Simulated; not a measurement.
**V_Ti in TiO2 (Pbcn), charge 0**

One charge state (0) of a vacancy in TiO2 (Pbcn), run in a cell of 96 host atoms with 1 Ti taken out.

Program: an electronic-structure code. Level of theory: plane-wave PAW DFT, r2SCAN; relaxation and single points of a defect supercell. Results are calculated unless marked as measured.

## 1. Starting point

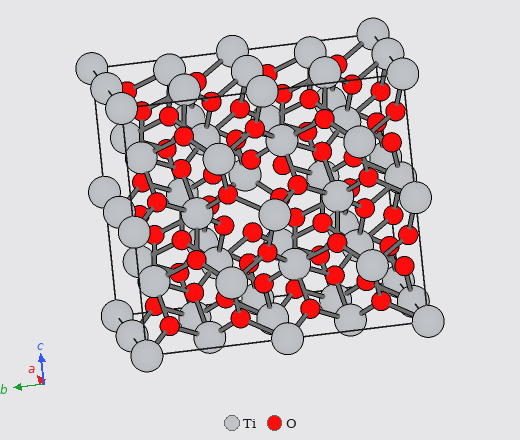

The cell as given, from a free direction (titanium light grey, oxygen red). Bonds to atoms that aren't drawn are left out. Some periodic images of atoms are drawn too.

The cell holds 95 atoms: 31 Ti and 64 O. Its edges and angles: a = 9.092 Å, b = 11.028 Å, c = 9.789 Å, α = 90.0°, β = 90.0°, γ = 90.0°. It derives from TiO2 (space group Pbcn). Nearest the centre at fractional (0.500, 0.412, 0.625): O67 at 1.87 Å, O17 at 1.87 Å, O19 at 1.95 Å, O54 at 1.95 Å, O47 at 2.10 Å, O93 at 2.10 Å, Ti87 at 3.12 Å, Ti75 at 3.12 Å.

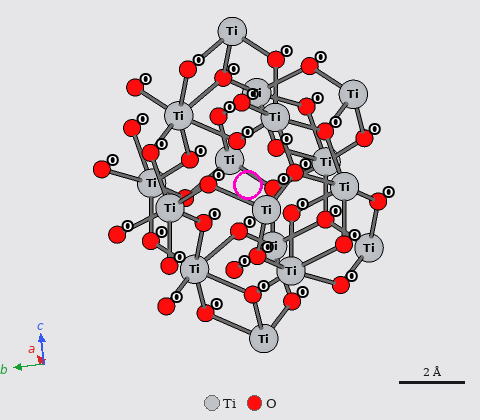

The atoms within 5 Å of the centre. A ring marks the centre wherever it is empty.

The host's dielectric constants go in as inputs: (8.12, 6.56, 7.66) for the electrons alone, (96.87, 32.60, 88.34) with the ions, computed on the host (DFPT, PBEsol, on the r2SCAN cell), and a cell off the functional's own equilibrium shifts the ionic part.

The cell's shortest repeat is 9.1 Å.

## 2. Geometry, r2SCAN

Each atom starts 0.05 Å or so off its site in a random direction: a symmetric start keeps its symmetry, and would miss off-centre moves and Jahn–Teller distortions. Forces are taken at one point at (¼, ¼, ¼).

The input, q0.relax/input.yaml:

```yaml
crystal:
  lattice:
    - [9.09218302, 0.0, 0.0]
    - [0.0, 11.02768453, 0.0]
    - [0.0, 0.0, 9.78927108]
  atoms:
    - { symbol: Ti, position: [0.25, 0.33790859, 0.375] }
    - { symbol: Ti, position: [0.0, 0.41209141, 0.125] }
[... 2 atom lines left out ...]
    - { symbol: O, position: [0.36443559, 0.30908112, 0.04041709] }
    - { symbol: O, position: [0.11443559, 0.44091888, 0.45958291] }
    - { symbol: O, position: [0.38556441, 0.44091888, 0.29041709] }
[... 1 atom line left out ...]
    - { symbol: O, position: [0.36443559, 0.19091888, 0.29041709] }
[... 2 atom lines left out ...]
    - { symbol: O, position: [0.13556441, 0.19091888, 0.45958291] }
    - { symbol: Ti, position: [0.25, 0.33790859, 0.875] }
    - { symbol: Ti, position: [0.0, 0.41209141, 0.625] }
    - { symbol: Ti, position: [0.25, 0.16209141, 0.625] }
[... 1 atom line left out ...]
    - { symbol: O, position: [0.36443559, 0.30908112, 0.54041709] }
[... 1 atom line left out ...]
    - { symbol: O, position: [0.38556441, 0.44091888, 0.79041709] }
    - { symbol: O, position: [0.13556441, 0.30908112, 0.70958291] }
    - { symbol: O, position: [0.36443559, 0.19091888, 0.79041709] }
[... 1 atom line left out ...]
    - { symbol: O, position: [0.38556441, 0.05908112, 0.54041709] }
[... 9 atom lines left out ...]
    - { symbol: O, position: [0.36443559, 0.69091888, 0.29041709] }
[... 1 atom line left out ...]
    - { symbol: O, position: [0.38556441, 0.55908112, 0.04041709] }
[... 3 atom lines left out ...]
    - { symbol: Ti, position: [0.25, 0.66209141, 0.625] }
[... 1 atom line left out ...]
    - { symbol: O, position: [0.36443559, 0.80908112, 0.54041709] }
[... 3 atom lines left out ...]
    - { symbol: O, position: [0.36443559, 0.69091888, 0.79041709] }
    - { symbol: O, position: [0.11443559, 0.55908112, 0.70958291] }
    - { symbol: O, position: [0.38556441, 0.55908112, 0.54041709] }
[... 1 atom line left out ...]
    - { symbol: Ti, position: [0.75, 0.33790859, 0.375] }
[... 2 atom lines left out ...]
    - { symbol: Ti, position: [0.5, 0.08790859, 0.375] }
[... 1 atom line left out ...]
    - { symbol: O, position: [0.61443559, 0.44091888, 0.45958291] }
[... 1 atom line left out ...]
    - { symbol: O, position: [0.63556441, 0.30908112, 0.20958291] }
[... 3 atom lines left out ...]
    - { symbol: O, position: [0.63556441, 0.19091888, 0.45958291] }
    - { symbol: Ti, position: [0.75, 0.33790859, 0.875] }
    - { symbol: Ti, position: [0.75, 0.16209141, 0.625] }
    - { symbol: Ti, position: [0.5, 0.08790859, 0.875] }
    - { symbol: O, position: [0.86443559, 0.30908112, 0.54041709] }
    - { symbol: O, position: [0.61443559, 0.44091888, 0.95958291] }
    - { symbol: O, position: [0.88556441, 0.44091888, 0.79041709] }
    - { symbol: O, position: [0.63556441, 0.30908112, 0.70958291] }
    - { symbol: O, position: [0.86443559, 0.19091888, 0.79041709] }
    - { symbol: O, position: [0.61443559, 0.05908112, 0.70958291] }
[... 1 atom line left out ...]
    - { symbol: O, position: [0.63556441, 0.19091888, 0.95958291] }
[... 3 atom lines left out ...]
    - { symbol: Ti, position: [0.5, 0.58790859, 0.375] }
[... 5 atom lines left out ...]
    - { symbol: O, position: [0.61443559, 0.55908112, 0.20958291] }
[... 1 atom line left out ...]
    - { symbol: O, position: [0.63556441, 0.69091888, 0.45958291] }
[... 2 atom lines left out ...]
    - { symbol: Ti, position: [0.75, 0.66209141, 0.625] }
    - { symbol: Ti, position: [0.5, 0.58790859, 0.875] }
[... 3 atom lines left out ...]
    - { symbol: O, position: [0.63556441, 0.80908112, 0.70958291] }
[... 1 atom line left out ...]
    - { symbol: O, position: [0.61443559, 0.55908112, 0.70958291] }
    - { symbol: O, position: [0.88556441, 0.55908112, 0.54041709] }
    - { symbol: O, position: [0.63556441, 0.69091888, 0.95958291] }
  host:
    repeats: [2, 2, 2]
    atoms:
      - { symbol: Ti, position: [0.5, 0.67581718, 0.75] }
      - { symbol: Ti, position: [0.0, 0.82418282, 0.25] }
      # ... 10 more atoms of the perfect host
basis:
  ecutwfc: 500
  xc_grid: 2
hamiltonian:
  xc: r2scan
  pseudopotentials: { kind: paw, paw: { folder: soft_1 } }
kpoints:
  mp_grid: { grid: [1, 1, 1], shift: [0.25, 0.25, 0.25] }
scf:
  occupations: { method: fixed }
  max_iter: 80
output:
  forces: true
  charged_corrections:
    epsilon: [8.12, 6.56, 7.66]
    static_epsilon: [96.87, 32.6, 88.34]
    defect_position: [0.5, 0.412091, 0.625]
relax:
  f_tol: 0.02
  max_steps: 80
  random_displacement: { amplitude: 0.05, seed: 2908 }
checkpoint:
  write: "../q0.relax.run"
  compress: false
  write_wavefunctions: true
  write_every: 100000
```

Run with:

```
$ dft run input.yaml --threads 32 --pin off --max-ram 56524MiB --backend cuda --events-out ev --progress --plain --runs-dir out --max-vram 78GiB
```

Numbers of over 12 decimals in the logs are rounded to 6 here.

What it wrote:

```text
[... repeated set-up lines and file paths are left out, and long positions are rounded to six places ...]
Engine: dft, aarch64-unknown-linux-gnu
Pseudopotentials: kind: paw
Pseudopotential: Ti, paw, valence charge 12, recommended cutoff 500 eV (meta_gga), soft_1/Ti.paw
Pseudopotential: O, paw, valence charge 6, recommended cutoff 500 eV (meta_gga), soft_1/O.paw
Functional definition: r2SCAN
  parameter k0 = 0.174
  parameter k1 = 0.065
  parameter a1 = 4.9479
  exchange = r2scan_x(k0 = k0, k1 = k1, a1 = a1)
  correlation = r2scan_c
[...]
Crystal: 95 atoms, lattice volume = 981.528 Å³
Basis set: ecut = 500 eV, 24899 PW (Γ), exchange–correlation on 144×162×144 points (8 copies of the dense FFT grid, shifted against one another)
Bands: 473, of which v1, the nominal top of the filled ones, is band 378 counted from 1 (377 counted from 0)
Symmetry: 1 space group operations
k-points: 1
Non-local potential: Ti, projectors of the file, l = 0: 3, l = 1: 2, l = 2: 3, l = 3: 1
Non-local potential: O, projectors of the file, l = 0: 2, l = 1: 2, l = 2: 1
PAW form: soft (Blöchl's): semilocal exchange-correlation on the pseudo side does not see the compensation charge
PAW frozen core: Ti, regenerated for the run's functional (the file was generated under x = pbe(κ = 0.804, μ = 0.219515), c = pbe(β = 0.066725))
PAW frozen core: O, regenerated for the run's functional (the file was generated under x = pbe(κ = 0.804, μ = 0.219515), c = pbe(β = 0.066725))
PAW one-centre angular grid: Ti, 590 points (default); XC on 160 Gauss nodes
PAW one-centre angular grid: O, 302 points (default); XC on 160 Gauss nodes
Initial density: superposition of atomic densities (chi_scale 0.1, normalization cell, long waves kept (reshape's long-wave potential 0.47 eV rms))
Initial wavefunctions: pseudopotential atomic-orbital guess
[...]
Functional: x = r2scan, c = r2scan; τ floored in thin density (d = 2e-4 eV/Å³)
SCF iter   1: F=—  HF=-114159.795772 eV  |F-HF|=—  |Δ(HF+E_count)|=         —  Δρ=9.42e-2  dr2=1.19e2  dr2_τ=1.14e1  ethr=3.10e-3  ⟨swp⟩=4.0  Hψ=1279  notcnv=0  defer=91
preconditioner: auto → Resta (q_TF=auto, 2.612 Å⁻¹)  ε∞=7.3  [insulator: Δε(μ)=0.191 eV  Ē_g=10.675 eV  n_scr=282 (ndim 8)  ℏωp=26.7 eV  f_vac=0.001  ε∞_Penn≈7.3]
SCF iter   2: F=—  HF=-114162.544844 eV  |F-HF|=—  |Δ(HF+E_count)|=    2.75e0  Δρ=7.46e-2  dr2=6.00e1  dr2_τ=6.65e0  ethr=3.10e-3  ⟨swp⟩=3.0  Hψ=1018  notcnv=0  defer=91
[...]
SCF iter  31: F=-114156.881550 eV  HF=-114156.881556 eV  |F-HF|=5.69e-6  |Δ(HF+E_count)|=   5.30e-8  Δρ=3.11e-5  dr2=8.59e-6  dr2_τ=8.56e-7  ethr=1.32e-9  ⟨swp⟩=2.0  Hψ=1055  notcnv=0
SCF 1 converged in 31 iterations: F = -114156.881550 eV  dr2 = 8.59e-6
  greatest PAW one-centre occupation: 1.000 electrons in one spin orbital (limit 2), on the Ti atom at site 3 (counted from 0), in its partial waves of l = 1
relax step   1: F+E_penalty+E_count = -114156.88154987 eV  Δ(F+E_penalty+E_count) = +0.000e0 eV  max|allowed force component| = 2.043e0 eV/Å  Δτ_max = 0.0000 Å  (31 SCF iters, dr2 threshold 1.00e-5 eV, accepted)
[... the SCF cycles and remarks between the steps are left out from here to the last step ...]
relax step   2: F+E_penalty+E_count = -114158.81560812 eV  Δ(F+E_penalty+E_count) = -1.934e0 eV  max|allowed force component| = 1.619e0 eV/Å  Δτ_max = 0.1185 Å  (17 SCF iters, dr2 threshold 1.00e-4 eV, accepted)
relax step   3: F+E_penalty+E_count = -114159.99725451 eV  Δ(F+E_penalty+E_count) = -1.182e0 eV  max|allowed force component| = 3.833e-1 eV/Å  Δτ_max = 0.1867 Å  (16 SCF iters, dr2 threshold 1.00e-4 eV, accepted)
[...]
SCF 4 converged in 15 iterations: F = -114160.088240 eV  dr2 = 5.56e-6
[...]
relax step   4: F+E_penalty+E_count = -114160.08823998 eV  Δ(F+E_penalty+E_count) = -9.099e-2 eV  max|allowed force component| = 1.909e-1 eV/Å  Δτ_max = 0.0565 Å  (15 SCF iters, dr2 threshold 9.18e-6 eV, accepted)
[...]
SCF 5 converged in 14 iterations: F = -114160.109908 eV  dr2 = 1.82e-6
[...]
SCF 7 converged in 19 iterations: F = -114160.090987 eV  dr2 = 4.07e-8
[...]
SCF 9 converged in 17 iterations: F = -114160.129642 eV  dr2 = 2.53e-8
[...]
SCF 11 converged in 14 iterations: F = -114160.135897 eV  dr2 = 1.43e-6
[...]
SCF 13 converged in 12 iterations: F = -114160.159978 eV  dr2 = 1.02e-5
[...]
SCF 15 converged in 11 iterations: F = -114160.797524 eV  dr2 = 5.93e-5
[...]
SCF 17 converged in 10 iterations: F = -114161.137596 eV  dr2 = 8.01e-5
[...]
SCF 19 converged in 18 iterations: F = -114161.283442 eV  dr2 = 3.74e-8
[...]
SCF 21 converged in 17 iterations: F = -114161.304270 eV  dr2 = 5.30e-8
[...]
SCF 23 converged in 10 iterations: F = -114161.305772 eV  dr2 = 2.30e-7
[...]
SCF 25 converged in 10 iterations: F = -114161.306565 eV  dr2 = 4.58e-8
[...]
- { symbol: Ti, position: [-0.000139, 0.914176, 0.624923] }
    - { symbol: Ti, position: [0.245188, 0.663600, 0.629355] }
    - { symbol: Ti, position: [-0.001884, 0.586103, 0.874940] }
    - { symbol: O, position: [0.362813, 0.811501, 0.543250] }
    - { symbol: O, position: [0.114869, 0.935251, 0.959866] }
    - { symbol: O, position: [0.385546, 0.940671, 0.791544] }
    - { symbol: O, position: [0.135557, 0.808942, 0.711578] }
    - { symbol: O, position: [0.366940, 0.691698, 0.791047] }
    - { symbol: O, position: [0.112445, 0.558232, 0.710167] }
    - { symbol: O, position: [0.373933, 0.564012, 0.539917] }
    - { symbol: O, position: [0.145012, 0.681857, 0.961431] }
    - { symbol: Ti, position: [0.749215, 0.336364, 0.378857] }
    - { symbol: Ti, position: [0.499260, 0.397034, 0.124783] }
    - { symbol: Ti, position: [0.755472, 0.160845, 0.123767] }
    - { symbol: Ti, position: [0.502310, 0.088493, 0.373211] }
    - { symbol: O, position: [0.865296, 0.304871, 0.043145] }
    - { symbol: O, position: [0.627929, 0.455310, 0.422422] }
    - { symbol: O, position: [0.888701, 0.438310, 0.289747] }
    - { symbol: O, position: [0.639562, 0.305812, 0.207480] }
    - { symbol: O, position: [0.865380, 0.186691, 0.288926] }
    - { symbol: O, position: [0.614479, 0.058951, 0.209459] }
    - { symbol: O, position: [0.886434, 0.054689, 0.040206] }
    - { symbol: O, position: [0.635593, 0.192336, 0.458188] }
    - { symbol: Ti, position: [0.746559, 0.332800, 0.868755] }
    - { symbol: Ti, position: [0.741271, 0.170739, 0.631715] }
    - { symbol: Ti, position: [0.498020, 0.088565, 0.876165] }
    - { symbol: O, position: [0.863938, 0.309922, 0.542409] }
    - { symbol: O, position: [0.613294, 0.437185, 0.960219] }
    - { symbol: O, position: [0.888182, 0.440290, 0.791732] }
    - { symbol: O, position: [0.645058, 0.299765, 0.715867] }
    - { symbol: O, position: [0.868062, 0.187939, 0.793142] }
    - { symbol: O, position: [0.612488, 0.057500, 0.710255] }
    - { symbol: O, position: [0.885386, 0.058300, 0.542528] }
    - { symbol: O, position: [0.634616, 0.189052, 0.961878] }
    - { symbol: Ti, position: [0.745152, 0.833735, 0.375632] }
    - { symbol: Ti, position: [0.499869, 0.915663, 0.124796] }
    - { symbol: Ti, position: [0.757749, 0.676234, 0.111177] }
    - { symbol: Ti, position: [0.487827, 0.578310, 0.394111] }
    - { symbol: O, position: [0.865556, 0.807528, 0.038737] }
    - { symbol: O, position: [0.614049, 0.941016, 0.458191] }
    - { symbol: O, position: [0.884327, 0.935619, 0.289859] }
    - { symbol: O, position: [0.635552, 0.810923, 0.206775] }
    - { symbol: O, position: [0.854601, 0.682234, 0.287987] }
    - { symbol: O, position: [0.563015, 0.576549, 0.170962] }
    - { symbol: O, position: [0.883639, 0.558687, 0.040636] }
    - { symbol: O, position: [0.632241, 0.692238, 0.458572] }
    - { symbol: Ti, position: [0.745549, 0.837849, 0.869330] }
    - { symbol: Ti, position: [0.499470, 0.915996, 0.625168] }
    - { symbol: Ti, position: [0.752938, 0.663606, 0.619510] }
    - { symbol: Ti, position: [0.512854, 0.578478, 0.855653] }
    - { symbol: O, position: [0.863591, 0.809216, 0.538590] }
    - { symbol: O, position: [0.614704, 0.941189, 0.958945] }
    - { symbol: O, position: [0.887048, 0.939767, 0.790006] }
    - { symbol: O, position: [0.636131, 0.811266, 0.707039] }
    - { symbol: O, position: [0.868915, 0.691715, 0.788794] }
    - { symbol: O, position: [0.625308, 0.563594, 0.709289] }
    - { symbol: O, position: [0.886965, 0.558235, 0.539656] }
    - { symbol: O, position: [0.640698, 0.693670, 0.951521] }
```

Wall time 28 s (1 × NVIDIA GB200 with 32 threads of Arm Neoverse V2, shared host); peak memory 1.9 GiB.

Relaxation path (22 of 25):

| step | energy less that of the first step (eV) | largest force component (eV/Å) |
| --- | --- | --- |
| 1 | 0.0000 | 2.0433 |
| 2 | -1.9341 | 1.6190 |
| 3 | -3.1157 | 0.3833 |
| 4 | -3.2067 | 0.1909 |
| 6 | -3.1899 | 0.2772 |
| 7 | -3.2094 | 0.2963 |
| 8 | -3.2459 | 0.0428 |
| 9 | -3.2481 | 0.0494 |
| 10 | -3.2502 | 0.0486 |
| 11 | -3.2543 | 0.0557 |
| 12 | -3.2594 | 0.1148 |
| 14 | -3.4511 | 1.1274 |
| 15 | -3.9160 | 1.6671 |
| 16 | -4.0698 | 2.9933 |
| 17 | -4.2560 | 0.8869 |
| 18 | -3.7755 | 1.6824 |
| 19 | -4.4019 | 0.2608 |
| 20 | -4.1962 | 0.7515 |
| 22 | -4.4231 | 0.0942 |
| 23 | -4.4242 | 0.0358 |
| 24 | -4.4244 | 0.0368 |
| 25 | -4.4250 | 0.0052 |

Relaxation steps 6, 7, 18, 20 were tried and not accepted.

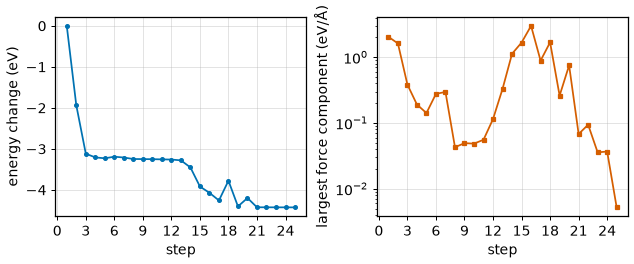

Energy and largest force along the relaxation.

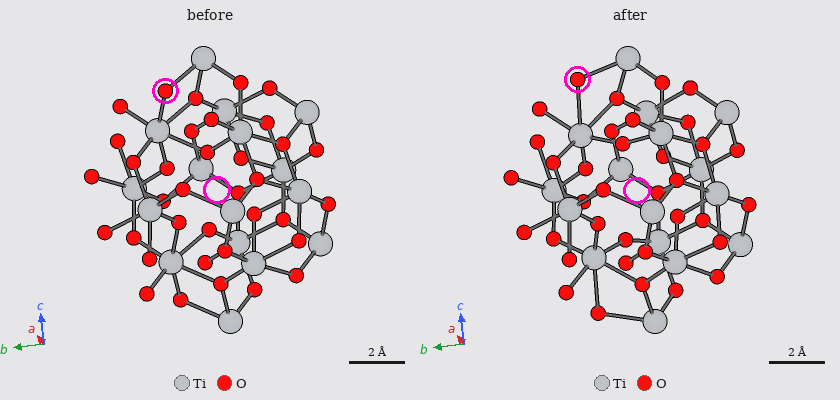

Before and after: the atoms that start within 5 Å of the centre. O35, which moves most, is ringed if it is among them. A ring with no atom in it marks the empty centre.

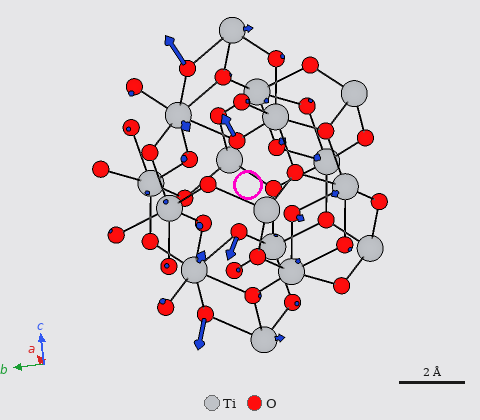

Displacements in the relaxation from the typed sites near the centre, exaggerated, the mean shift taken out; the longest in the cell stands for 0.64 Å. A ring marks the centre wherever it is empty.

The atoms that moved most (Å, from the sites as typed, ahead of the random displacement, the mean shift of all atoms taken out):

| atom | dx | dy | dz | length |
| --- | --- | --- | --- | --- |
| O35 | 0.468 | 0.194 | 0.389 | 0.639 |
| O81 | -0.465 | 0.196 | -0.377 | 0.630 |
| O19 | -0.118 | 0.162 | 0.381 | 0.431 |
| O54 | 0.125 | 0.162 | -0.363 | 0.417 |
| Ti87 | 0.119 | -0.101 | -0.188 | 0.245 |
| Ti75 | -0.108 | -0.103 | 0.188 | 0.240 |
| Ti27 | -0.076 | 0.158 | 0.137 | 0.223 |
| Ti74 | 0.073 | 0.159 | -0.134 | 0.221 |

The largest force component ends at 0.0052 eV/Å, within the tolerance of 0.02 eV/Å. The energy fell by 4.43 eV, counted from the randomly displaced start.

The atoms nearest to the centre after the run:

| atom | distance (Å) |
| --- | --- |
| O67 | 2.016 |
| O17 | 2.019 |
| O93 | 2.184 |
| O47 | 2.194 |
| O54 | 2.348 |
| O19 | 2.361 |
| Ti87 | 2.912 |
| Ti75 | 2.912 |

[end of part 1 of 2]

[Logs are printed without paths, hosts, clocks, repeated set-up lines and the standing remarks that a program may print on its own settings, such as how far it seeks lower states.]

[Hosts, paths, dates, database ids (printed as entryN), source tags and the programs' standing remarks are cut or masked in the printed files.]

[A defect's name tells the site on which it was built; relaxed atoms can leave that site.]

[For some hosts the program warned that the k-mesh of the response run may be too coarse for force constants and the static dielectric constant; such warnings are not shown here.]
